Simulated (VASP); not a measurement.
# CdGeAs2 with PBEsol: from relaxation to properties, part 2 of 6

What structure and properties does PBEsol give CdGeAs2, and how near are they to the measured ones? The start is a computed cell from the Materials Project.

VASP 6.6.1; PBEsol; plane waves and PAW (Cd, Ge_d, As).

So far, gap on the k-mesh (eV): step 2 (relaxing cell and atoms (PBEsol)) 0.222. The relaxed cell has a = 5.949, c = 11.290 Å (conventional setting).

## (3) Second relaxation

The basis stayed that of the start cell while the cell moved. A rerun from the cell reached resets it; the error of the finite cutoff stays.

Contents of INCAR:

```
SYSTEM = CdGeAs2
PREC = Accurate
ENCUT = 410
EDIFF = 1E-06
NELM = 100
ISMEAR = 0
SIGMA = 0.05
LREAL = .FALSE.
ALGO = Normal
GGA = PS
NBANDS = 44
LORBIT = 11
LWAVE = .FALSE.
LCHARG = .FALSE.
KPAR = 4
IBRION = 2
NSW = 60
ISIF = 3
EDIFFG = -0.01
```

Contents of POSCAR:

```
CdGeAs2
1.0
   -2.9742578741      2.9742578741      5.6449575746
    2.9742578741     -2.9742578741      5.6449575746
    2.9742578741      2.9742578741     -5.6449575746
Cd Ge As
2 2 4
Direct
    0.2500000000      0.7500000000      0.5000000000
    0.5000000000      0.5000000000      0.0000000000
    0.0000000000      0.0000000000      0.0000000000
    0.7500000000      0.2500000000      0.5000000000
    0.8750000000      0.3494556532      0.9744556532
    0.6505443468      0.6250000000      0.5255443468
    0.3750000000      0.9005443468      0.0255443468
    0.0994556532      0.1250000000      0.4744556532
```

Contents of KPOINTS:

```
Automatic mesh
0
Gamma
5 5 5
0 0 0
```

PAW data sets: Cd, Ge_d and As (PBE family, release 64).

Command:

```sh
$ mpirun -np 4 vasp_std
```

Log:

```text
[banner, memory and clock lines left out]
running    4 mpi-ranks, on    1 nodes
 distrk:  each k-point on    1 cores,    4 groups
 distr:  one band on    1 cores,    1 groups

 POSCAR found type information on POSCAR CdGeAs
 POSCAR found :  3 types and       8 ions
 [... a notice as in an earlier step ...]

 LDA part: xc-table for (Slater+PW92), standard interpolation
 POSCAR, INCAR and KPOINTS ok, starting setup
 FFT: planning ... GRIDC
 FFT: planning ... GRID_SOFT
 FFT: planning ... GRID
 WAVECAR not read
 entering main loop
       N       E                     dE             d eps       ncg     rms          rms(c)
DAV:   1     0.626302441610E+03    0.62630E+03   -0.29341E+04  2016   0.232E+03
DAV:   2     0.621817979999E+02   -0.56412E+03   -0.54690E+03  1608   0.720E+02
DAV:   3    -0.287784481132E+02   -0.90960E+02   -0.89374E+02  1780   0.166E+02
DAV:   4    -0.340177322070E+02   -0.52393E+01   -0.52184E+01  1880   0.462E+01
DAV:   5    -0.341269257880E+02   -0.10919E+00   -0.10909E+00  1804   0.687E+00    0.869E+00
DAV:   6    -0.332312855189E+02    0.89564E+00   -0.19893E+00  1836   0.119E+01    0.673E+00
DAV:   7    -0.331322836454E+02    0.99002E-01   -0.79623E-01  1892   0.374E+00    0.282E+00
DAV:   8    -0.331228077987E+02    0.94758E-02   -0.10488E-01  1796   0.265E+00    0.549E-01
DAV:   9    -0.331215788239E+02    0.12290E-02   -0.16823E-02  1852   0.129E+00    0.119E-01
DAV:  10    -0.331213382186E+02    0.24061E-03   -0.18517E-03  1776   0.364E-01    0.469E-02
DAV:  11    -0.331214397396E+02   -0.10152E-03   -0.77933E-04  1880   0.156E-01    0.369E-02
DAV:  12    -0.331214076602E+02    0.32079E-04   -0.19020E-04  1580   0.106E-01    0.151E-02
DAV:  13    -0.331214123475E+02   -0.46873E-05   -0.10501E-05  1608   0.233E-02    0.862E-03
DAV:  14    -0.331214101585E+02    0.21890E-05   -0.83933E-06  1716   0.234E-02    0.952E-04
DAV:  15    -0.331214101841E+02   -0.25542E-07   -0.13921E-06  1136   0.517E-03
   1 F= -.33121410E+02 E0= -.33121408E+02  d E =-.331214E+02
 curvature:   0.00 expect dE= 0.000E+00 dE for cont linesearch  0.000E+00
 trial: gam= 0.00000 g(F)=  0.589E-06 g(S)=  0.291E-04 ort = 0.000E+00 (trialstep = 0.100E+01)
 search vector abs. value=  0.297E-04
 reached required accuracy - stopping structural energy minimisation
```

Wall time 35 s (4 MPI ranks of AMD EPYC 9R45, shared host); peak memory 1.5 GiB.

OUTCAR, selected parts (step 3):

```text
  LATTYP: Found a body centered tetragonal cell.
 ALAT       =     5.9485157482
 C/A-ratio  =     1.8979381794

 Found     18 irreducible k-points:

   ENCUT  =  410.0 eV  30.13 Ry    5.49 a.u.  11.62 11.62 11.62*2*pi/ulx,y,z

   NELECT =      72.0000    total number of electrons

 E-fermi :   2.9314

 k-point     1 :       0.0000    0.0000    0.0000
  band No.  band energies     occupation
    ...
     32       0.7316      2.00000
     33       0.7316      2.00000
     34       2.7259      2.00000
     35       2.8168      1.99882
     36       2.8168      1.99882
     37       3.0386      0.00243
     38       4.1631      0.00000
     39       4.5895      0.00000
     40       5.8088      0.00000
     41       5.8088      0.00000
    ...

 k-point     2 :       0.2000    0.0000   -0.0000
  band No.  band energies     occupation
    ...
     32       0.7128      2.00000
     33       0.8258      2.00000
     34       1.2176      2.00000
     35       2.3606      2.00000
     36       2.7736      1.99999
     37       4.1464      0.00000
     38       4.7730      0.00000
     39       5.1055      0.00000
     40       5.4831      0.00000
     41       5.8150      0.00000
    ...

  Total       -0.0404649     -0.0404649      0.0393154      0.0000000      0.0000000      0.0000000
  in kB       -0.3245722     -0.3245722      0.3153518      0.0000000      0.0000000      0.0000000
  external PRESSURE =      -0.1112642 kB  Pullay stress =       0.0000000 kB

 POSITION                                       TOTAL-FORCE (eV/Angst)
 -----------------------------------------------------------------------------------
      2.97426      0.00000      2.82248        -0.000000      0.000000      0.000000
      0.00000      0.00000      5.64496        -0.000000      0.000000     -0.000000
      0.00000      0.00000      0.00000        -0.000000     -0.000000      0.000000
      0.00000      2.97426      2.82248        -0.000000      0.000000      0.000000
      1.33518      4.46139      1.41124        -0.001747      0.000000     -0.000000
      1.48713      1.63908      4.23372        -0.000000      0.001747     -0.000000
      1.63908     -1.48713      7.05620         0.001747      0.000000     -0.000000
      1.48713      1.33518     -1.41124        -0.000000     -0.001747     -0.000000
 -----------------------------------------------------------------------------------
    total drift:                               -0.000007     -0.000007     -0.000000

  FREE ENERGIE OF THE ION-ELECTRON SYSTEM (eV)
  ---------------------------------------------------
  free  energy   TOTEN  =       -33.1214101841 eV

  energy  without entropy=      -33.1214054695  energy(sigma->0) =      -33.12140783

 total charge
# of ion       s       p       d       tot
------------------------------------------
    1        0.500   0.368   9.504  10.372
    2        0.500   0.368   9.504  10.372
    3        1.129   1.152  10.056  12.337
    4        1.129   1.152  10.056  12.337
    5        1.234   1.524   0.032   2.790
    6        1.234   1.524   0.032   2.790
    7        1.234   1.524   0.032   2.790
    8        1.234   1.524   0.032   2.790
--------------------------------------------------
tot          8.194   9.135  39.249  56.577

[... 6 parts as in an earlier step ...]

[... 7 further parts left out ...]
```

CONTCAR:

```
CdGeAs2
   1.00000000000000
    -2.9742578741000001    2.9742578741000001    5.6449575746000002
     2.9742578741000001   -2.9742578741000001    5.6449575746000002
     2.9742578741000001    2.9742578741000001   -5.6449575746000002
  Cd              Ge              As
     2     2     4
Direct
     0.2500000000000000    0.7500000000000000    0.5000000000000000
     0.5000000000000000    0.5000000000000000    0.0000000000000000
     0.0000000000000000    0.0000000000000000    0.0000000000000000
     0.7500000000000000    0.2500000000000000    0.5000000000000000
     0.8750000000000000    0.3494556532000033    0.9744556532000033
     0.6505443467999967    0.6250000000000000    0.5255443467999967
     0.3750000000000000    0.9005443467999967    0.0255443467999967
     0.0994556532000033    0.1250000000000000    0.4744556532000033
```

Little changed from the start: no atom moved by 0.005 Å and no cell edge by 0.1 %.

This step gave:

| Property | Result |
| --- | --- |
| free energy (TOTEN) | -33.12 eV |
| pressure | -0.01113 GPa |
| SCF cycles over all ionic steps | 15 |
| gap on the k-mesh | 0.2218 eV |
| least direct gap on the k-mesh | 0.2218 eV |

It ends with a largest force of 0.002 eV/Å and a pressure of -0.01 GPa. The volume moved by under 0.01 %: the run met its threshold at the first step.

## (4) Single point with fields (PBEsol)

A single point on the relaxed cell gives a clean self-consistent state, with density, ELF and potential written out.

Changes to INCAR since step 3:

```diff
@@ -13,7 +13,5 @@
 LWAVE = .FALSE.
-LCHARG = .FALSE.
-KPAR = 4
-IBRION = 2
-NSW = 60
-ISIF = 3
-EDIFFG = -0.01
+LCHARG = .TRUE.
+ISIF = 2
+LELF = .TRUE.
+LVHAR = .TRUE.
```

POSCAR is that of step 3.

KPOINTS is that of step 3.

Command:

```sh
$ mpirun -np 4 vasp_std
```

Log:

```text
[banner, memory and clock lines left out]
running    4 mpi-ranks, on    1 nodes
 distrk:  each k-point on    4 cores,    1 groups
 distr:  one band on    1 cores,    4 groups

 POSCAR found type information on POSCAR CdGeAs
 POSCAR found :  3 types and       8 ions
 [... a notice as in an earlier step ...]

 LDA part: xc-table for (Slater+PW92), standard interpolation
 POSCAR, INCAR and KPOINTS ok, starting setup
 FFT: planning ... GRIDC
 FFT: planning ... GRID_SOFT
 FFT: planning ... GRID
 WAVECAR not read
 entering main loop
       N       E                     dE             d eps       ncg     rms          rms(c)
[... 1 cycle as in an earlier step ...]
DAV:   2     0.621817979998E+02   -0.56412E+03   -0.54690E+03  1608   0.720E+02
DAV:   3    -0.287784481140E+02   -0.90960E+02   -0.89374E+02  1780   0.166E+02
DAV:   4    -0.340177322076E+02   -0.52393E+01   -0.52184E+01  1880   0.462E+01
DAV:   5    -0.341269257887E+02   -0.10919E+00   -0.10909E+00  1804   0.687E+00    0.869E+00
DAV:   6    -0.332312855197E+02    0.89564E+00   -0.19893E+00  1836   0.119E+01    0.673E+00
DAV:   7    -0.331322836464E+02    0.99002E-01   -0.79623E-01  1892   0.374E+00    0.282E+00
DAV:   8    -0.331228077996E+02    0.94758E-02   -0.10488E-01  1796   0.265E+00    0.549E-01
DAV:   9    -0.331215788247E+02    0.12290E-02   -0.16823E-02  1852   0.129E+00    0.119E-01
DAV:  10    -0.331213382195E+02    0.24061E-03   -0.18517E-03  1776   0.364E-01    0.469E-02
DAV:  11    -0.331214397403E+02   -0.10152E-03   -0.77933E-04  1880   0.156E-01    0.369E-02
DAV:  12    -0.331214076611E+02    0.32079E-04   -0.19020E-04  1580   0.106E-01    0.151E-02
DAV:  13    -0.331214123484E+02   -0.46873E-05   -0.10501E-05  1608   0.233E-02    0.862E-03
DAV:  14    -0.331214101594E+02    0.21891E-05   -0.83933E-06  1716   0.234E-02    0.952E-04
DAV:  15    -0.331214101851E+02   -0.25711E-07   -0.13921E-06  1136   0.517E-03
   1 F= -.33121410E+02 E0= -.33121408E+02  d E =-.471455E-05
```

It took 30 s on 4 MPI ranks; peak memory 0.73 GiB; 1.7 min of CPU time.

From OUTCAR (step 4):

```text
 Found     18 irreducible k-points:

   NELECT =      72.0000    total number of electrons

 E-fermi :   2.9314

  Total       -0.0404649     -0.0404649      0.0393155      0.0000000      0.0000000      0.0000000
  in kB       -0.3245721     -0.3245721      0.3153523      0.0000000      0.0000000      0.0000000
  external PRESSURE =      -0.1112640 kB  Pullay stress =       0.0000000 kB

 POSITION                                       TOTAL-FORCE (eV/Angst)
 -----------------------------------------------------------------------------------
      2.97426      0.00000      2.82248        -0.000000      0.000000     -0.000000
      0.00000      0.00000      5.64496         0.000000     -0.000000     -0.000000
      0.00000      0.00000      0.00000         0.000000     -0.000000      0.000000
      0.00000      2.97426      2.82248        -0.000000      0.000000      0.000000
      1.33518      4.46139      1.41124        -0.001747      0.000000     -0.000000
      1.48713      1.63908      4.23372        -0.000000      0.001747      0.000000
      1.63908     -1.48713      7.05620         0.001747     -0.000000      0.000000
      1.48713      1.33518     -1.41124         0.000000     -0.001747     -0.000000
 -----------------------------------------------------------------------------------
    total drift:                               -0.000007     -0.000007     -0.000000

  FREE ENERGIE OF THE ION-ELECTRON SYSTEM (eV)
  ---------------------------------------------------
  free  energy   TOTEN  =       -33.1214101851 eV

  energy  without entropy=      -33.1214054705  energy(sigma->0) =      -33.12140783

[... 17 parts as in an earlier step ...]
```

This step gave:

* SCF cycles: 15

Valence electrons inside each PAW sphere by angular momentum. Sphere charges, by row:

```tsv
atom	s (e)	p (e)	d (e)	tot (e)
Cd1	0.5	0.368	9.504	10.37
Cd2	0.5	0.368	9.504	10.37
Ge3	1.129	1.152	10.06	12.34
Ge4	1.129	1.152	10.06	12.34
As5	1.234	1.524	0.032	2.79
As6	1.234	1.524	0.032	2.79
As7	1.234	1.524	0.032	2.79
As8	1.234	1.524	0.032	2.79
```

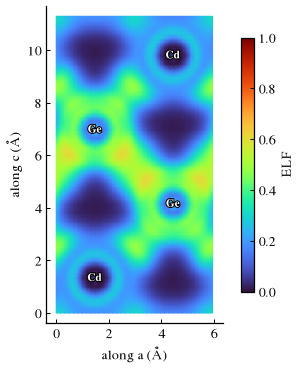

ELF in the ac plane of the conventional cell at fractional y = 0.000, with atoms of Cd and Ge within 0.2 Å of it. It is the smooth field of the valence electrons, not physical close to the nuclei. The map starts off the cell's origin, so that atoms lie inside it.

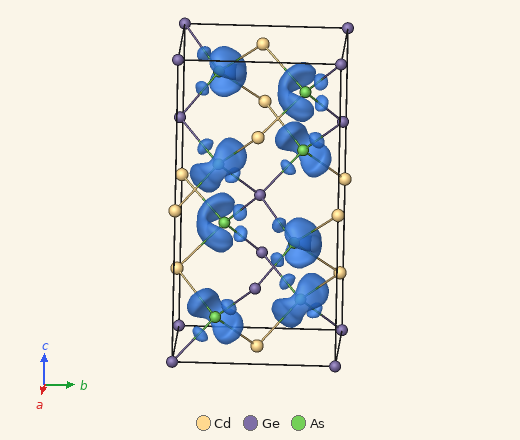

Surface of ELF = 0.82. Bonds to atoms that aren't drawn are left out.

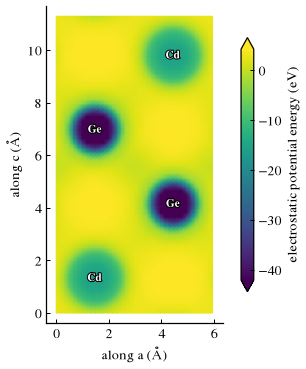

Electrostatic potential energy in the ac plane of the conventional cell at fractional y = 0.000, with atoms of Cd and Ge within 0.2 Å of it. With pseudopotentials it is smooth inside the atoms' cores, unlike the true potential. The map starts off the cell's origin, so that atoms lie inside it.

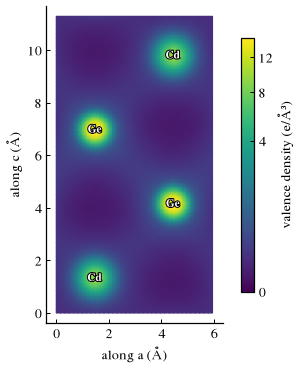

Valence density in the ac plane of the conventional cell at fractional y = 0.000, with atoms of Cd and Ge within 0.2 Å of it. It is the smooth field of the valence electrons, not physical close to the nuclei. The map starts off the cell's origin, so that atoms lie inside it. The colour scale is stretched toward low values.

In this run the pressure is -0.01 GPa, small enough to go on.

(Part 2 of 6 ends here.)

[Lines on the potential files, build, host, timing and source positions are cut from VASP's logs without a mark.]

[Logs are printed without paths, hosts, clocks, repeated set-up lines and the standing remarks that a program may print on its own settings, such as how far it seeks lower states.]

[Hosts, paths, dates, database ids (printed as entryN), source tags and the programs' standing remarks are cut or masked in the printed files.]

[A measured line is paired with the nearest computed mode of its activity, which favours agreement.]

[In band tables of VASP the shares of atoms and orbitals are scaled to a sum of 1 inside the atoms' spheres.]
